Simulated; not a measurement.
## Where V_B puts its levels in the gap of BP (F-43m)

Charge states of V_B in BP (F-43m), set against the band edges. Model: a cell of 54 host atoms with 1 B taken out.

Calculated with an electronic-structure code; place-levels on r2SCAN runs: charge-transition levels and formation energies with image-charge correction and potential alignment at the atomic sites; PAW set soft_1.

### Step 1. The starting structure

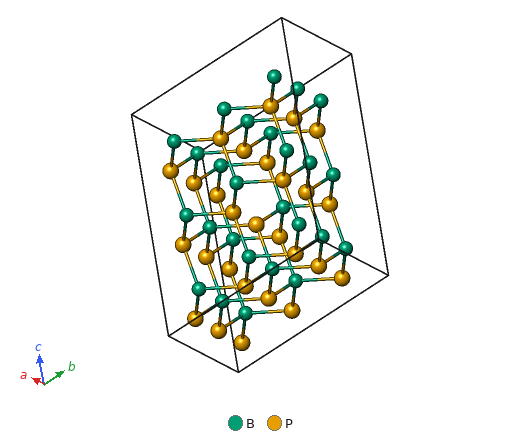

The cell as given, slightly off an axis (boron teal, phosphorus orange).

The cell holds 53 atoms: 26 B and 27 P. Its edges and angles: a = 9.479 Å, b = 9.479 Å, c = 9.479 Å, α = 60.0°, β = 60.0°, γ = 60.0°. It derives from BP (space group F-43m). Nearest the centre at fractional (0.667, 0.333, 0.667): P22 at 1.93 Å, P40 at 1.93 Å, P28 at 1.93 Å, P24 at 1.93 Å, B41 at 3.16 Å, B37 at 3.16 Å, B35 at 3.16 Å, B43 at 3.16 Å.

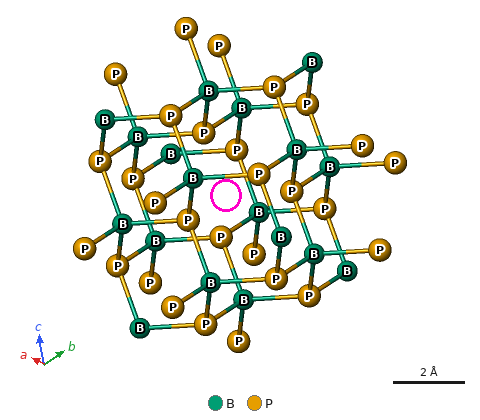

The atoms within 5 Å of the centre. A ring marks the centre wherever it is empty.

Structure file:

```xyz
53
Lattice="0.0000 6.7025 6.7025 6.7025 0.0000 6.7025 6.7025 6.7025 0.0000" Properties=species:S:1:pos:R:3 pbc="T T T"
B     0.0000    0.0000    0.0000
P     3.3512    3.3512    3.3512
B     2.2342    2.2342    0.0000
P     5.5854    5.5854    3.3512
B     4.4683    4.4683    0.0000
P     7.8196    7.8196    3.3512
B     2.2342    0.0000    2.2342
P     5.5854    3.3512    5.5854
B     4.4683    2.2342    2.2342
P     7.8196    5.5854    5.5854
B     6.7025    4.4683    2.2342
P    10.0537    7.8196    5.5854
B     4.4683    0.0000    4.4683
P     7.8196    3.3512    7.8196
B     6.7025    2.2342    4.4683
P    10.0537    5.5854    7.8196
B     8.9367    4.4683    4.4683
P    12.2879    7.8196    7.8196
B     0.0000    2.2342    2.2342
P     3.3512    5.5854    5.5854
B     2.2342    4.4683    2.2342
P     5.5854    7.8196    5.5854
B     4.4683    6.7025    2.2342
P     7.8196   10.0537    5.5854
B     2.2342    2.2342    4.4683
P     5.5854    5.5854    7.8196
B     4.4683    4.4683    4.4683
P     7.8196    7.8196    7.8196
B     6.7025    6.7025    4.4683
P    10.0537   10.0537    7.8196
B     4.4683    2.2342    6.7025
P     7.8196    5.5854   10.0537
B     6.7025    4.4683    6.7025
P    10.0537    7.8196   10.0537
B     8.9367    6.7025    6.7025
P    12.2879   10.0537   10.0537
B     0.0000    4.4683    4.4683
P     3.3512    7.8196    7.8196
B     2.2342    6.7025    4.4683
P     5.5854   10.0537    7.8196
B     4.4683    8.9367    4.4683
P     7.8196   12.2879    7.8196
B     2.2342    4.4683    6.7025
P     5.5854    7.8196   10.0537
B     4.4683    6.7025    6.7025
P     7.8196   10.0537   10.0537
P    10.0537   12.2879   10.0537
B     4.4683    4.4683    8.9367
P     7.8196    7.8196   12.2879
B     6.7025    6.7025    8.9367
P    10.0537   10.0537   12.2879
B     8.9367    8.9367    8.9367
P    12.2879   12.2879   12.2879
```

Known beforehand: the electronic dielectric constant, 9.31, and the static one, 9.42, computed on the host (DFPT, PBEsol, on the r2SCAN cell), and a cell off the functional's own equilibrium shifts the ionic part.

The relaxed host is scaled by −1.5 % along all axes; the dielectric constants are those of the unstrained host.

The cell's shortest repeat is 9.5 Å.

### Step 2. The runs of each charge state

A transition level is the Fermi level at which two charge states cost the same, so each charge needs its own total energy, at its own relaxed structure.

Each atom starts 0.05 Å or so off its site in a random direction: a symmetric start keeps its symmetry, and would miss off-centre moves and Jahn–Teller distortions. Forces are taken on a 2×2×2 shifted mesh. The cell holds 3 electrons more than the neutral one, with a uniform background that keeps it neutral on the whole.

The sampling was tested on the host first: at the k-points planned (1x1x1 shifted 0.25 0.25 0.25) its energy lies 0.158 eV an atom from the dense-mesh value, so the final energies take a denser sampling.

One of the inputs; charge, spin and start change from state to state.

File qm3.relax/input.yaml:

```yaml
crystal:
  lattice:
    - [0.0, 2.23416263, 2.23416263]
    - [2.23416263, 0.0, 2.23416263]
    - [2.23416263, 2.23416263, 0.0]
  atoms:
    - { symbol: B, position: [0.0, 0.0, 0.0] }
    - { symbol: P, position: [0.75, 0.75, 0.75] }
  supercell: [3, 3, 3]
  defects: [{ vacancy: 46 }]
total_charge: -3
basis:
  ecutwfc: 500
  xc_grid: 2
hamiltonian:
  xc: r2scan
  pseudopotentials: { kind: paw, paw: { folder: soft_1 } }
kpoints:
  mp_grid: { grid: [2, 2, 2], shift: [0.5, 0.5, 0.5] }
scf:
  occupations: { method: fixed }
  max_iter: 80
output:
  forces: true
  charged_corrections: { epsilon: 9.31, static_epsilon: 9.42 }
relax:
  f_tol: 0.02
  max_steps: 80
  random_displacement: { amplitude: 0.05, seed: 8796 }
checkpoint:
  write: "../qm3.relax.run"
  compress: false
  write_wavefunctions: true
  write_every: 100000
```

Launch:

```bash
> dft run input.yaml --threads 4 --pin off --max-ram 7536MiB --backend cpu --events-out ev --progress --plain --runs-dir out
```

The run of this state that the levels use, under r2SCAN:

File qm3.point/input.yaml:

```yaml
crystal:
  checkpoint: "../qm3.relax.run"
  host: checkpoint
total_charge: -3
basis:
  ecutwfc: 500
  xc_grid: 2
hamiltonian:
  xc: r2scan
  pseudopotentials: { kind: paw, paw: { folder: soft_1 } }
kpoints:
  mp_grid: { grid: [2, 2, 2], shift: [0.5, 0.5, 0.5] }
scf:
  occupations: { method: fixed }
  max_iter: 80
output:
  forces: true
  eigenvalues: true
  charged_corrections:
    epsilon: 9.31
    static_epsilon: 9.42
    defect_position: [0.666667, 0.333333, 0.666667]
  eigenstates: { localisation: true }
  populations: true
checkpoint:
  read: "../qm3.relax.run"
  write: "../qm3.point.run"
  compress: false
  write_wavefunctions: false
  write_every: 100000
```

Relaxations under r2SCAN at a 2×2×2 shifted mesh; times on 4 threads of Arm Neoverse V1, shared host:

```tsv
charge	moment (μB)	occupations	outcome	steps	largest displacement against the far atoms (Å)	time
−3	0	fixed	converged	5	0.14	2 min
−2	1	fixed	converged	11	0.10	12 min
−1	0	fixed	converged	7	0.10	3 min
0	1	fixed	converged	10	0.03	9.2 min
+1	0	fixed	converged	6	0.07	2.5 min
−3	2	fixed	converged	15	0.10	17 min
−1	2	fixed	converged	6	0.04	6.4 min
+1	2	fixed	converged	5	0.03	5.5 min
```

Single points under r2SCAN at a 2×2×2 shifted mesh; times on 4 threads of Arm Neoverse V1, shared host:

```tsv
charge	moment (μB)	occupations	outcome	time
−3	0	fixed	converged	23 s
−2	1	fixed	converged	54 s
−1	0	fixed	converged	26 s
0	1	fixed	converged	59 s
+1	0	fixed	converged	26 s
−3	2	fixed	converged	55 s
−1	2	fixed	converged	58 s
+1	2	fixed	converged	53 s
```

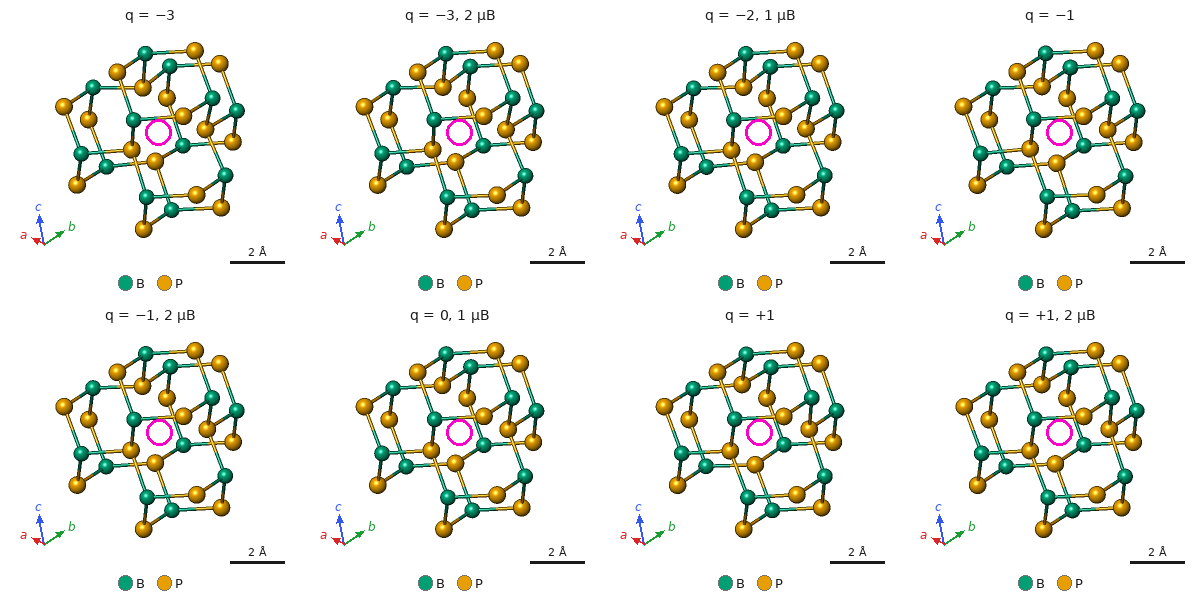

The structures near the centre after relaxation with r2SCAN, by charge. A ring marks the centre wherever it is empty.

Distances (Å) from the ideal centre to the nearest atoms after relaxation with r2SCAN:

```tsv
charge	moment (μB)	1.	2.	3.	4.	5.	6.
−3	0	P 1.79	P 1.82	P 1.82	P 1.82	B 3.13	B 3.13
−3	2	P 1.84	P 1.84	P 1.85	P 1.85	B 3.12	B 3.12
−2	1	P 1.84	P 1.85	P 1.85	P 1.85	B 3.12	B 3.12
−1	0	P 1.87	P 1.87	P 1.88	P 1.88	B 3.10	B 3.10
−1	2	P 1.89	P 1.89	P 1.90	P 1.90	B 3.14	B 3.14
0	1	P 1.92	P 1.92	P 1.93	P 1.94	B 3.13	B 3.13
+1	0	P 1.96	P 1.96	P 1.96	P 2.01	B 3.14	B 3.14
+1	2	P 1.95	P 1.96	P 1.97	P 1.97	B 3.13	B 3.14
```

### Step 3. Levels against the band edges, r2SCAN

A charged cell interacts with its images and the background, and its potential has another zero than the host's. place-levels removes the first by a point-charge model, screened by the static dielectric constant since the ions have relaxed around the charge, and the second by comparing potentials at atoms far from the defect.

The host is a run of the defect-free crystal in the same cutoffs, grids and k-points, so that basis and sampling errors cancel in part in the differences. The host is run in a cell of 2 atoms on a matching mesh. Its band edges are searched through the zone by a band path, so the gap is smaller than, or equal to, that on the mesh. Chemical potentials are energies per atom of B (alpha-rhombohedral (B12)), run with the same functional and cutoff.

File levels.point.yaml:

```yaml
host:
  run: host.point.run
states: [qm3.point.run, qm2_M1.point.run, qm1.point.run, q0_M1.point.run, qp1.point.run, qm3_M2.point.run, qm1_M2.point.run, qp1_M2.point.run]
geometry_from:
  qm3.point.run: qm3.relax.run
  qm2_M1.point.run: qm2_M1.relax.run
  qm1.point.run: qm1.relax.run
  q0_M1.point.run: q0_M1.relax.run
  qp1.point.run: qp1.relax.run
  qm3_M2.point.run: qm3_M2.relax.run
  qm1_M2.point.run: qm1_M2.relax.run
  qp1_M2.point.run: qp1_M2.relax.run
  host.point.run: host.relax.run
chemical_potentials:
  B:
    energy: -156.554104
    dataset: <sha256 of the dataset>
epsilon: 9.31
static_epsilon: 9.42
vertical:
  - { from: qm3.point.run, to: qm3.point_neutral.run }
  - { from: qm2_M1.point.run, to: qm2_M1.point_neutral.run }
  - { from: qm1.point.run, to: qm1.point_neutral.run }
  - { from: qp1.point.run, to: qp1.point_neutral.run }
  - { from: qm3_M2.point.run, to: qm3_M2.point_neutral.run }
  - { from: qm1_M2.point.run, to: qm1_M2.point_neutral.run }
  - { from: qp1_M2.point.run, to: qp1_M2.point_neutral.run }
```

Launch:

```bash
> dft place-levels levels.point.yaml -- --threads 4 --pin off --max-ram 7536MiB
```

Numbers of over 12 decimals in the logs are rounded to 6 here.

What it wrote:

```text
[... repeated set-up lines and file paths are left out, and long positions are rounded to six places ...]
(+1/0) 0.209 eV above the valence edge, 1.131 eV under the conduction edge
(0/-1) 0.693 eV above the valence edge, 0.647 eV under the conduction edge
(-1/-2) 1.389 eV above the valence edge (+1.459 eV without the band-filling correction), in the conduction band; not on the lower envelope
(-2/-3) 1.351 eV above the valence edge (+2.027 eV without the band-filling correction), in the conduction band; not on the lower envelope
(-1/-3) 1.370 eV above the valence edge (+1.743 eV without the band-filling correction), in the conduction band: charges between them are lowest nowhere
formation energy of charge +1: +3.883 eV with the Fermi level at the valence edge
formation energy of charge 0: +4.093 eV with the Fermi level at the valence edge
formation energy of charge -1: +4.786 eV with the Fermi level at the valence edge
formation energy of charge -2: +6.175 eV with the Fermi level at the valence edge
formation energy of charge -3: +7.526 eV with the Fermi level at the valence edge
[...]
of vertical[3].from (qp1.point.run): it parts from the run at its places by a charge that spreads by about 1.4 Å along one vector (1.3 Å or more is wide), by its potential at epsilon 9.31, taken for that of held ions (one typed too small widens it), where [...]
  of vertical[3].to (qp1.point_neutral.run): band_overlap_at_count; stability_check_not_made
  of vertical[4].from (qm3_M2.point.run): its moments are held at its close (magnetization.spin_locking), by a field of 0.394 eV a Bohr magneton, and its energy and levels are of the state that this holds: a run that lets them go can end lower; [...]
  of vertical[4].to (qm3_M2.point_neutral.run): band_overlap_at_count; stability_check_not_made
  of vertical[5].from (qm1_M2.point.run): stability_check_not_made; [...]
  of vertical[5].to (qm1_M2.point_neutral.run): band_overlap_at_count; stability_check_not_made
  of vertical[6].from (qp1_M2.point.run): its moments are held at its close (magnetization.spin_locking), by a field of 0.149 eV a Bohr magneton, and its energy and levels are of the state that this holds: a run that lets them go can end lower; [...]
  of vertical[6].to (qp1_M2.point_neutral.run): it set out from the moments of a save, which an earlier run chose (saved_moments_taken); band_overlap_at_count; stability_check_not_made
```

Wall time 0.87 s (4 threads of Arm Neoverse V1, shared host).

Levels between the charges placed, in eV above the valence top:

```tsv
	gap (eV)	(+1/0)	(0/−1)	(−1/−2)	(−2/−3)
r2SCAN	1.34	0.21	0.69	1.39	1.35
```

Corrections by state:

```tsv
charge	moment (μB)	image terms and alignment (eV)	band filling (eV)	ε used	over the lowest of its charge, as the program ranks them, band filling apart (eV)
+1	0.0	-0.076	-	9.42	0.000
0	1.0	0.000	-	-	0.000
−1	2.0	0.442	-	9.42	0.000
−2	1.0	1.301	-0.070	9.42	0.000
−3	0.0	2.578	-0.746	9.42	0.000
+1	2.0	-0.066	-	9.42	0.499
−1	0.0	0.449	-	9.42	0.151
−3	2.0	2.463	-	9.42	0.627
```

The charged structures listed were also run neutral, and place-levels reads from each pair, by the potential or the spins, how wide the charge is by which they differ; that can be the carrier of either run.

```tsv
charge	rms radius (Å)	spread where it is widest against the cell (Å)	wide from (Å)	reading
+1	2.2	1.36	1.34	wide
−1	2.8	1.76	1.34	wide
−2	2.3	1.39	1.34	wide
−3	2.5	1.46	1.34	wide
```

The neutral runs of these pairs need not share the spin of the lowest neutral state, and very wide values only mean spread over the cell.

From the program's caveats on the states, each cut to its opening words:

- charge +1, −2 (1 μB), +1 (2 μB), −1: it parts from the run at its places by a charge that spreads by about 1.4 Å along one vector (1.3 Å or more is wide), by its potential at epsilon 9.31, taken [...]
- charge +1: its alignment with the host at atomic sites is doubtful: the mean over the far sites moves by -0.1999 eV from their farther parts to their nearer, more than [...]
- charge 0 (1 μB): its alignment with the host at atomic sites is doubtful: the mean over the far sites moves by -0.0592 eV from their farther parts to their nearer, more than [...]
- charge 0 (1 μB), −2 (1 μB), +1 (2 μB), −1, −3 (2 μB): filled levels lie above empty ones at the fixed electron count
- charge 0 (1 μB), −1 (2 μB), −2 (1 μB), +1 (2 μB), −3 (2 μB): flagged: stability check not made
- charge −1 (2 μB), −3 (2 μB): it parts from the run at its places by a charge that spreads by about 1.8 Å along one vector (1.3 Å or more is wide), by its potential at epsilon 9.31, taken [...]
- charge −1 (2 μB): its alignment with the host at atomic sites is doubtful: the mean over the far sites moves by +0.0643 eV from their farther parts to their nearer, more than [...]
- charge −2 (1 μB): a band-filling correction moves a carrier to the host's band edge, which changes its energy by -0.070 eV
- charge −2 (1 μB): its alignment with the host at atomic sites is doubtful: the mean over the far sites moves by +0.1788 eV from their farther parts to their nearer, more than [...]
- charge −3: it parts from the run at its places by a charge that spreads by about 1.5 Å along one vector (1.3 Å or more is wide), by its potential at epsilon 9.31, taken [...]
- charge −3: a band-filling correction moves a carrier to the host's band edge, which changes its energy by -0.746 eV
- charge −3: its alignment with the host at atomic sites is doubtful: the mean over the far sites moves by +0.2812 eV from their farther parts to their nearer, more than [...]
- charge +1 (2 μB): its alignment with the host at atomic sites is doubtful: the mean over the far sites moves by -0.1552 eV from their farther parts to their nearer, more than [...]
- charge +1 (2 μB): its moments are held at its close (magnetization.spin_locking), by a field of 0.149 eV a Bohr magneton, and its energy and levels are of the state that this [...]

The host's formation energy from the elements is -0.471 eV per atom at this strain; it sets how far the chemical potentials can move.

Limit set by the element alone; other compounds of these elements are not counted. Chemical potentials from the elements' reference states: B 0.00 eV, P -0.94 eV. Formation energies (B-rich), with the Fermi level at the valence top and at the conduction bottom (gap 1.34 eV):

```tsv
charge	at valence top (eV)	at conduction bottom (eV)	correction included (eV)
+1	3.88	5.22	-0.08
0	4.09	4.09	0.00
−1	4.79	3.45	0.44
−2	6.18	3.49	1.23
−3	7.53	3.50	1.83
```

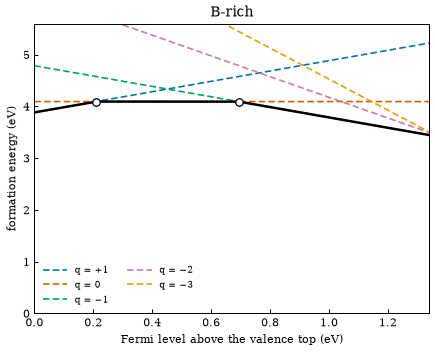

Formation energy against Fermi level; the thick line follows the lowest charge state and circles mark the transition levels.

Limit set by the element alone; other compounds of these elements are not counted. Chemical potentials from the elements' reference states: P 0.00 eV, B -0.94 eV. Formation energy by charge state (P-rich; gap 1.34 eV):

```tsv
charge	at valence top (eV)	at conduction bottom (eV)	correction included (eV)
+1	2.94	4.28	-0.08
0	3.15	3.15	0.00
−1	3.84	2.50	0.44
−2	5.23	2.55	1.23
−3	6.58	2.56	1.83
```

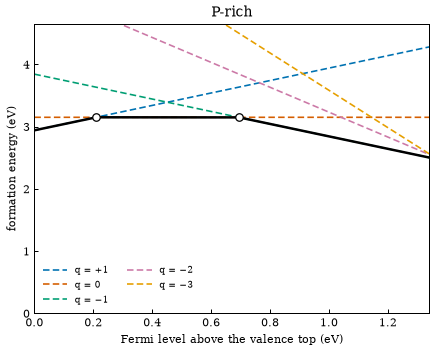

Formation energy against Fermi level; the thick line follows the lowest charge state and circles mark the transition levels.

### Step 4. Summary of results

| Item | Value |
| --- | --- |
| gap of the host | 1.34 eV (r2SCAN) |
| level (plus 1/0) | 0.21 eV above the valence top |
| level (0/minus 1) | 0.69 eV above the valence top |
| level (minus 1/minus 2) | 1.39 eV above the valence top, past the conduction bottom, not a change between lowest states (1.46 eV above the valence top without the band-filling term) |
| level (minus 2/minus 3) | 1.35 eV above the valence top, past the conduction bottom, not a change between lowest states (2.03 eV above the valence top without the band-filling term) |
| lowest of the charges placed, just above the valence top (0.02 eV) | +1 |
| lowest of the charges placed, just below the conduction bottom (0.02 eV) | −1 |
| lowest formation energy at mid-gap of the charges run, B-rich | 4.09 eV |
| lowest formation energy at mid-gap of the charges run, P-rich | 3.15 eV |

**Reading.** Of the charges placed (−3, −2, −1, 0 and +1), the lowest changes at 0.21 eV (+1/0) and 0.69 eV (0/−1) above the valence top, in a gap of 1.34 eV. Charges above +1 were not placed, so these runs say nothing of levels that involve them. States placed: +1 at 0 μB and 2 μB; 0 at 1 μB; −1 at 2 μB and 0 μB; −2 at 1 μB; −3 at 0 μB and 2 μB. Other spin states or structures, where not listed, weren't placed. The program finds carriers beyond a band edge of the host and adds a band-filling term at charge −3 (-0.75 eV) and −2 (-0.07 eV); steps to such a charge show no bound level, and a defect level inside a band would be read the same way. Corrections reach 2.6 eV, so the cell is small for these charges and their levels are rough. The program doubts the alignment of potentials for at least one state, a sign that the cell is small. Limits: r2SCAN makes the gap too small and tends to spread out bound carriers.

[Logs are printed without paths, hosts, clocks, repeated set-up lines and the standing remarks that a program may print on its own settings, such as how far it seeks lower states.]

[Hosts, paths, dates, database ids (printed as entryN), source tags and the programs' standing remarks are cut or masked in the printed files.]

[Where a table of states has a column of steps, it counts the stored structures, which are thinned; the runs took as many ionic steps or more.]

[A defect's name tells the site on which it was built; relaxed atoms can leave that site.]

[For some hosts the program warned that the k-mesh of the response run may be too coarse for force constants and the static dielectric constant; such warnings are not shown here.]
